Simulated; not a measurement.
# Band structure of NbP, by element

NbP in the tetragonal space group I4₁md, a = 3.350 Å and c = 11.480 Å. Calculated with the PBE functional (a plane-wave cutoff of 420 eV and 10 × 10 × 10 k-points). The size of the dots shows how much of each state lies on each element, as shares of the weight projected on atoms.

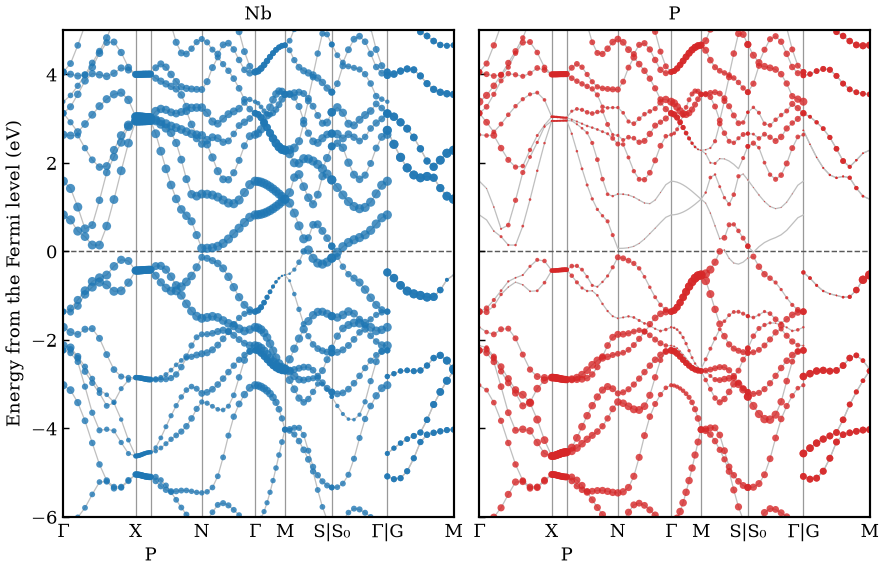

Within 0.3 eV of the Fermi level the states on these lines have 85 % of their weight on Nb and 15 % on P.

The run (SCF, bands and DOS, PBE, NbP, 4 atoms, k-mesh 10×10×10, cutoff 420 eV, dense mesh 18×18×18) took 34 s on 2 threads of Intel Xeon Platinum 8488C (Sapphire Rapids), shared host.
